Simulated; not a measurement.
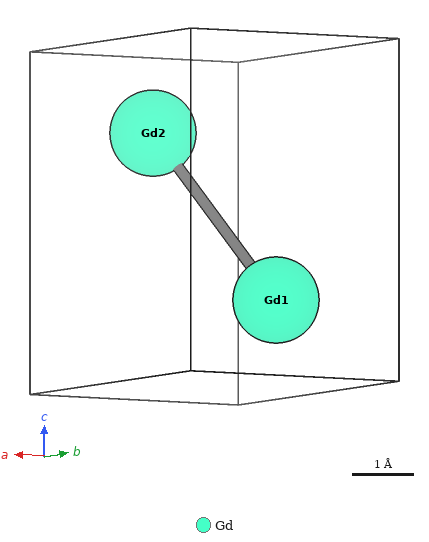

The structure as given in the input (ball-and-stick view of the cell of the calculation, seen at an oblique angle; atoms are numbered from 1 in the order of the input). An atom can appear more than once, as a periodic image. Near neighbours in the periodic cell (some may lie outside the picture): Gd has 12 Gd at 3.57 to 3.64 Å.

Gd: single-point calculation

Gd (2 atoms in the cell), computed with DFT, PBE, all-electron LAPW, Dirac equation with spin-orbit coupling.

The structure derives from an entry of the Crystallography Open Database. It belongs to a series of runs on one base structure; here: spin-orbit coupling on. Figures and captions count atoms from 1; the log counts them from 0 in places.

## The input
```yaml
crystal:
  lattice:
    - [3.6360007066, 0.0, 0.0]
    - [-1.8180003533, 3.1488689801, 0.0]
    - [0.0, 0.0, 5.7826]
  atoms:
    - { symbol: Gd, position: [0.3333333333, 0.6666666667, 0.25], spin: 7.0 }
    - { symbol: Gd, position: [0.6666666667, 0.3333333333, 0.75], spin: 7.0 }
magnetization:
  noncollinear: true
  spin_orbit: true
kpoints:
  mp_grid: { grid: [12, 12, 7] }
  band_path:
    path:
      - [0.0, 0.0, 0.0]
      - [0.5, 0.0, 0.0]
      - [0.3333333333, 0.3333333333, 0.0]
      - [0.0, 0.0, 0.0]
      - [0.0, 0.0, 0.5]
      - [0.5, 0.0, 0.5]
      - [0.3333333333, 0.3333333333, 0.5]
      - [0.0, 0.0, 0.5]
      - [0.5, 0.0, 0.5]
    npoints: 5
scf:
  occupations: { method: fermi_dirac, width: 0.05 }
hamiltonian:
  xc: pbe
  pseudopotentials: { kind: all_electron, lapw: { basis_error: 0.0005 } }
output:
  forces: true
  stress: true
  eigenvalues: true
```

Hardware: 1 thread of Arm Neoverse V2, 24 GiB of memory available, shared host.

Launched with:
```bash
dft run input.yaml --threads 1 --pin off --max-ram 3072MiB --backend cpu --events-out ev --progress --plain --runs-dir out
```

## The program's output
```
LAPW: plane waves up to 6.662 Å⁻¹, error target 5.0e-4 eV per atom; Dirac's equation on spinors; Gd in spheres of 1.787 Å, 28 of its electrons in bands (how accurate: hamiltonian.pseudopotentials.lapw.basis_error, Limitations)
band count auto-derived: 80 (N_el = 56.0; filled up to band 56; 68 by the electrons, moments and atoms)
Engine: dft, aarch64-unknown-linux-gnu
Pseudopotentials: kind: all_electron
Pseudopotential: Gd, LAPW, valence charge 28, lapw/all_electron/dirac/gaussian/Gd, Dirac's equation, gaussian nucleus
Functional definition: PBE
  parameter kappa = 0.804
  parameter beta = 0.06672455060314922
  exchange = pbe_x(kappa = kappa, mu = beta*pi^2/3)
  correlation = pbe_c(beta = beta)
Crystal: 2 atoms, lattice volume = 66.207 Å³
Basis set: ecut = 169.10281872846937 eV, 313 PW (Γ), exchange–correlation at level 2
Bands: 80, of which v1, the nominal top of the filled ones, is band 56 counted from 1 (55 counted from 0)
Symmetry: 12 space group operations + 12 with time reversal
Magnetic group: BNS 194.270 (UNI 1500), of the structure as read, at distance tolerance 4.0e-5 Å
k-points: 76 of 1008 (time reversal used)
Non-local potential: Gd, projectors of the file, none
Initial density: superposition of atomic densities (chi_scale 0.1, normalization cell)
Starting moments: Σ|m| = 14 μB on 2 of 2 sites
Initial wavefunctions: plane waves of lowest kinetic energy (no species holds an atomic orbital)
Functional: x = pbe(κ = 0.804, μ = 0.2195149727645171), c = pbe(β = 0.06672455060314922)
iter 1 solved again at ethr=1.39e-5 eV; its pass at ethr=1.00e-1 eV (dr2=7.76e-3 eV) is discarded
SCF iter   1: F=—  HF=-613876.739454 eV  |F-HF|=—  |Δ(HF+E_count)|=         —  Δρ=8.83e-3  dr2=7.79e-3  dr2_m=1.18e-2  ethr=1.39e-5  |M|=1.36e1 ∫|m|=1.36e1 μB  β_m=0.30  ⟨swp⟩=3.3  Hψ=41127  notcnv=0
preconditioner: auto → Kerker (q_TF=auto, 2.653 Å⁻¹)  [metal: Δε(μ)=0.002 eV  Ē_g=11.528 eV  σ=0.050 eV  W_gap=0.01  n_scr=22 (ndim 8)  ℏωp=25.8 eV  f_vac=0.000  D(μ)=11.65/eV (n_scr^D=196)]
spin=Noncollinear: Kerker preconditioning applied to the charge; magnetization (m_x, m_y, m_z) channels mix plain (no charge-response kernel on spin).
SCF iter   2: F=—  HF=-613877.047535 eV  |F-HF|=—  |Δ(HF+E_count)|=   3.08e-1  Δρ=1.35e-2  dr2=5.88e-2  dr2_m=2.76e-2  ethr=1.39e-5  |M|=1.47e1 ∫|m|=1.47e1 μB  β_m=1.00  ⟨swp⟩=3.0  Hψ=22388  notcnv=0
SCF iter   3: F=—  HF=-613876.716452 eV  |F-HF|=—  |Δ(HF+E_count)|=   3.31e-1  Δρ=7.06e-3  dr2=3.80e-2  dr2_m=5.92e-3  ethr=1.39e-5  |M|=1.51e1 ∫|m|=1.51e1 μB  β_m=1.00  ⟨swp⟩=3.0  Hψ=21316  notcnv=0
SCF iter   4: F=—  HF=-613876.929988 eV  |F-HF|=—  |Δ(HF+E_count)|=   2.14e-1  Δρ=2.00e-2  dr2=1.67e-2  dr2_m=6.06e-2  ethr=1.39e-5  |M|=1.39e1 ∫|m|=1.39e1 μB  β_m=0.30  ⟨swp⟩=3.0  Hψ=21792  notcnv=0
SCF iter   5: F=—  HF=-613876.660165 eV  |F-HF|=—  |Δ(HF+E_count)|=   2.70e-1  Δρ=7.23e-3  dr2=1.24e-2  dr2_m=7.95e-3  ethr=1.39e-5  |M|=1.52e1 ∫|m|=1.52e1 μB  β_m=1.00  ⟨swp⟩=3.0  Hψ=21628  notcnv=0
SCF iter   6: F=—  HF=-613876.651003 eV  |F-HF|=—  |Δ(HF+E_count)|=   9.16e-3  Δρ=2.35e-3  dr2=5.22e-3  dr2_m=3.88e-4  ethr=1.39e-5  |M|=1.53e1 ∫|m|=1.53e1 μB  β_m=1.00  ⟨swp⟩=3.0  Hψ=18369  notcnv=0
SCF iter   7: F=—  HF=-613876.655124 eV  |F-HF|=—  |Δ(HF+E_count)|=         —  Δρ=7.52e-4  dr2=6.32e-4  dr2_m=2.41e-5  ethr=9.32e-6  |M|=1.52e1 ∫|m|=1.52e1 μB  β_m=0.30  ⟨swp⟩=2.0  Hψ=18071  notcnv=0
the basis was enlarged: its passes take 15.7 MiB over the memory plan, 1 of 1 planned eigensolver slots
SCF iter   8: F=—  HF=-613876.656746 eV  |F-HF|=—  |Δ(HF+E_count)|=   1.62e-3  Δρ=7.36e-4  dr2=5.49e-4  dr2_m=1.59e-5  ethr=1.13e-6  |M|=1.53e1 ∫|m|=1.53e1 μB  β_m=0.30  ⟨swp⟩=3.0  Hψ=18418  notcnv=0
Mixer restart at iter 8: flushing history
spin-set hold released at iteration 8 (site moments contracting): the magnetisation degrees of freedom join the quasi-Newton model from the next iteration; the mixer history was flushed
SCF iter   9: F=—  HF=-613876.653608 eV  |F-HF|=—  |Δ(HF+E_count)|=   3.14e-3  Δρ=1.45e-3  dr2=5.74e-5  dr2_m=3.21e-4  ethr=9.80e-7  |M|=1.52e1 ∫|m|=1.52e1 μB  β_m=0.25  ⟨swp⟩=3.0  Hψ=19058  notcnv=0
SCF iter  10: F=—  HF=-613876.651668 eV  |F-HF|=—  |Δ(HF+E_count)|=   1.94e-3  Δρ=5.50e-4  dr2=1.13e-4  dr2_m=4.61e-5  ethr=1.03e-7  |M|=1.52e1 ∫|m|=1.52e1 μB  β_m=0.26  ⟨swp⟩=3.0  Hψ=20068  notcnv=0
SCF iter  11: F=—  HF=-613876.651759 eV  |F-HF|=—  |Δ(HF+E_count)|=   9.03e-5  Δρ=4.08e-4  dr2=5.38e-5  dr2_m=2.53e-5  ethr=1.03e-7  |M|=1.52e1 ∫|m|=1.52e1 μB  β_m=0.39  ⟨swp⟩=2.6  Hψ=18387  notcnv=0
SCF iter  12: F=—  HF=-613876.651897 eV  |F-HF|=—  |Δ(HF+E_count)|=   1.39e-4  Δρ=1.54e-4  dr2=1.21e-5  dr2_m=3.62e-6  ethr=9.60e-8  |M|=1.52e1 ∫|m|=1.52e1 μB  β_m=0.69  ⟨swp⟩=3.0  Hψ=18625  notcnv=0
SCF iter  13: F=—  HF=-613876.651863 eV  |F-HF|=—  |Δ(HF+E_count)|=   3.46e-5  Δρ=7.22e-5  dr2=6.89e-6  dr2_m=1.40e-7  ethr=2.16e-8  |M|=1.52e1 ∫|m|=1.52e1 μB  β_m=0.85  ⟨swp⟩=3.0  Hψ=18735  notcnv=0
SCF iter  14: F=—  HF=-613876.651866 eV  |F-HF|=—  |Δ(HF+E_count)|=   3.42e-6  Δρ=4.58e-5  dr2=2.76e-6  dr2_m=2.54e-7  ethr=1.23e-8  |M|=1.52e1 ∫|m|=1.52e1 μB  β_m=0.92  ⟨swp⟩=2.3  Hψ=18351  notcnv=0  recentre
iter 15 solved again at ethr=4.60e-10 eV; its pass at ethr=4.92e-9 eV (dr2=2.58e-7 eV) is discarded
SCF iter  15: F=—  HF=-613876.651865 eV  |F-HF|=—  |Δ(HF+E_count)|=   1.09e-6  Δρ=2.08e-5  dr2=2.58e-7  dr2_m=6.56e-8  ethr=4.60e-10  |M|=1.52e1 ∫|m|=1.52e1 μB  β_m=0.96  ⟨swp⟩=2.0  Hψ=30609  notcnv=0
SCF iter  16: F=-613876.651865 eV  HF=-613876.651865 eV  |F-HF|=2.69e-8  |Δ(HF+E_count)|=   5.55e-7  Δρ=2.19e-6  dr2=1.78e-9  dr2_m=7.32e-10  ethr=4.60e-10  |M|=1.52e1 ∫|m|=1.52e1 μB  ⟨swp⟩=2.9  Hψ=18578  notcnv=0
SCF 1 converged in 16 iterations: F = -613876.651865 eV  dr2 = 1.78e-9
```

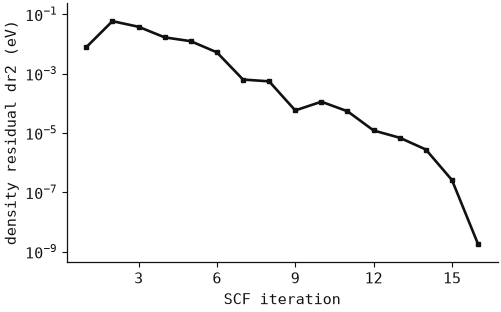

Convergence of the self-consistent field: density residual dr2 against the SCF iteration. The residual comes down, with one marked jump up, by a factor of about 8, at step 2.

```
NSCF: frozen V_eff on 41 k-points
WARN: this state was not checked for a lower one beside it: the run's test of it (scf.lower_state_search) could not run behind this SCF: none is made under non-collinear spin (noncollinear)
SCF converged after 16 iterations
Magnetization: |M| = 15.2066 μB,  M = (-0.0000, +0.0000, +15.2066) μB
Absolute magnetization: 15.2069 μB (∫|m|)
  site 0: m = (-0.0000, +0.0000, +7.4391) μB, |m| = 7.4391 μB  (R = 1.79 Å)
  site 1: m = (+0.0000, +0.0000, +7.4391) μB, |m| = 7.4391 μB  (R = 1.79 Å)
Free energy (F): -613876.651865 eV
Harris-Foulkes:  -613876.651865 eV  (|F-HF|=2.69e-8)
Internal energy: -613876.622769 eV  (E = F + TS)
E sigma→0 (E₀):  -613876.637317 eV
Entropy (-TS):   -0.029096 eV (-14.548 meV/atom)
Fermi energy:    14.205538 eV
--- Per-component energies (eV) ---
  E_band       = -2518.829434
  E_kinetic    = 669314.014434
  E_xc         = -13628.009686
  E_electrostatic = -1269562.627517  (all electrons and nuclei)
  E_smearing   = -0.029096  (= −TS)
  E_closure    = 0.000000  (closes the sum)
  E_atoms      = -613848.184135  (free atoms, spherical and without spin; not in F)
  Σ components = -613876.651865   (vs F -613876.651865, Δ=0.00e0)
  Basis errors (estimates in eV, not in F): energy 1.1e-4 per atom: plane waves 8.1e-5 (4.2e-5 summed), levels above the bands 4.0e-27, relativity 2.7e-9, radial functions 3.2e-5, core shells 3.8e-7; eigenvalues (radial functions only) 3.9e-7; not estimated: angular momenta, meshes, grids; target (lapw.basis_error) 5.0e-4; muffin-tin radii Gd 1.787 Å
--- Forces (eV/Å), atoms counted from 1 ---
  atom   1  Gd     0.00000000    -0.00000000     0.00000000
  atom   2  Gd    -0.00000000     0.00000000     0.00000000
  max |Σ_I F_I| component: 9.25e-18 eV/Å
--- Stress (GPa, compression-positive) ---
        0.380198       0.000000       0.000000
        0.000000       0.380198       0.000000
        0.000000       0.000000       0.787558
  P = ⅓ Tr σ = 0.5160 GPa (5.160 kbar)
--- Band table (eV; the first three rows and the last of 76) ---
  k-point 0: bands = ["-131.9952", "-131.9952", "-131.3219", "-131.3219", "-130.5184", "-130.5184", "-129.4227", "-129.4227", "-126.8702", "-126.8702", "-124.2005", "-124.2005", "-123.1627", "-123.1627", "-122.3465", "-122.3465", "-121.6512", "-121.6512", "-121.0040", "-121.0040", "-30.9691", "-30.8991", "-27.8097", "-27.7217", "-10.8106", "-10.6567", "-10.3081", "-9.8843", "-6.8944", "-6.7715", "-6.0603", "-5.7894", "-5.6286", "-4.9568", "-4.5685", "-4.4251", "9.1439", "9.2909", "9.2998", "9.3662", "9.3877", "9.4602", "9.4900", "9.5210", "9.5875", "9.6777", "9.7399", "9.8006", "9.8241", "9.9624", "9.9642", "10.0870", "11.7326", "12.8095", "14.4557", "14.5146", "14.5588", "14.6153", "14.6425", "14.6942", "14.7538", "14.8057", "14.8956", "14.9448", "14.9967", "15.0032", "15.1632", "15.1820", "15.2458", "15.4313", "15.6550", "15.7004", "16.0437", "16.2505", "16.3764", "16.5763", "16.6207", "16.7650", "16.7943", "17.0000"]
  k-point 1: bands = ["-131.9952", "-131.9952", "-131.3219", "-131.3219", "-130.5184", "-130.5184", "-129.4227", "-129.4227", "-126.8702", "-126.8702", "-124.2005", "-124.2005", "-123.1627", "-123.1627", "-122.3465", "-122.3465", "-121.6512", "-121.6512", "-121.0040", "-121.0040", "-30.9656", "-30.9026", "-27.8054", "-27.7261", "-10.8027", "-10.6641", "-10.2871", "-9.9052", "-6.8883", "-6.7777", "-6.0416", "-5.7520", "-5.6531", "-5.0025", "-4.5615", "-4.4322", "9.2534", "9.2905", "9.3349", "9.3667", "9.3860", "9.4622", "9.4938", "9.5165", "9.5807", "9.6820", "9.7385", "9.8036", "9.8255", "9.9634", "9.9649", "10.2372", "11.6847", "12.7494", "14.4593", "14.4969", "14.5614", "14.6112", "14.6374", "14.6923", "14.7321", "14.7920", "14.9052", "14.9531", "15.0057", "15.0205", "15.0365", "15.1653", "15.1811", "15.3648", "15.5599", "15.5679", "15.9379", "16.1173", "16.2353", "16.4899", "16.6595", "16.7250", "16.9719", "17.0285"]
  k-point 2: bands = ["-131.9952", "-131.9952", "-131.3219", "-131.3219", "-130.5184", "-130.5184", "-129.4227", "-129.4227", "-126.8702", "-126.8702", "-124.2005", "-124.2005", "-123.1627", "-123.1627", "-122.3465", "-122.3465", "-121.6512", "-121.6512", "-121.0040", "-121.0040", "-30.9560", "-30.9124", "-27.7933", "-27.7384", "-10.7810", "-10.6851", "-10.2284", "-9.9640", "-6.8715", "-6.7949", "-5.9878", "-5.7196", "-5.6455", "-5.1278", "-4.5418", "-4.4524", "9.2845", "9.2894", "9.3684", "9.3816", "9.4681", "9.5036", "9.5050", "9.5633", "9.6936", "9.7147", "9.7332", "9.8112", "9.8274", "9.9651", "9.9679", "10.6625", "11.4644", "12.4951", "14.4540", "14.4648", "14.5684", "14.6013", "14.6252", "14.6279", "14.6810", "14.7541", "14.7637", "14.9327", "14.9819", "15.0181", "15.0470", "15.1710", "15.1815", "15.2329", "15.2835", "15.4525", "15.6981", "15.8657", "15.9946", "16.3814", "16.5009", "16.5357", "16.8649", "17.0589"]
  k-point 75: bands = ["-131.9952", "-131.9952", "-131.3219", "-131.3219", "-130.5184", "-130.5184", "-129.4227", "-129.4227", "-126.8702", "-126.8702", "-124.2005", "-124.2005", "-123.1627", "-123.1627", "-122.3465", "-122.3465", "-121.6512", "-121.6512", "-121.0040", "-121.0040", "-30.8924", "-30.8924", "-27.7130", "-27.7130", "-10.9524", "-10.9347", "-10.1527", "-10.1411", "-7.2525", "-7.2304", "-6.0863", "-6.0522", "-5.4990", "-5.3396", "-4.9844", "-4.8402", "9.2927", "9.2961", "9.3795", "9.3917", "9.4479", "9.4565", "9.5818", "9.5833", "9.6639", "9.6759", "9.8130", "9.8281", "9.9577", "9.9621", "13.2712", "13.3215", "13.5098", "13.7248", "13.9589", "14.0376", "14.0788", "14.2257", "14.2683", "14.4403", "14.5334", "14.5519", "14.6503", "14.6509", "14.7460", "14.8006", "14.8543", "14.9128", "14.9137", "14.9640", "15.1292", "15.1896", "15.2600", "15.3020", "15.7882", "15.9609", "16.4991", "16.9666", "17.6069", "18.1230"]
```

## Summary

```json
{"quantity": "outcome", "value": "converged"}
{"quantity": "space group (tolerance 0.01 Å)", "value": "P6₃/mmc (194)"}
{"quantity": "electrons in bands (core shells apart)", "value": "56"}
{"quantity": "free energy", "value": "−613876.6519 eV"}
{"quantity": "Fermi energy", "value": "14.206 eV"}
{"quantity": "net moment of the cell", "value": "15.21 μB"}
{"quantity": "integrated absolute moment", "value": "15.21 μB"}
{"quantity": "pressure", "value": "0.52 GPa"}
{"quantity": "largest force (length of the vector)", "value": "under 0.001 eV/Å"}
{"quantity": "wall time", "value": "10 min"}
{"quantity": "peak memory", "value": "1.1 GiB"}
```

## Remarks

Warnings of the run: the state was not tested for a lower one.
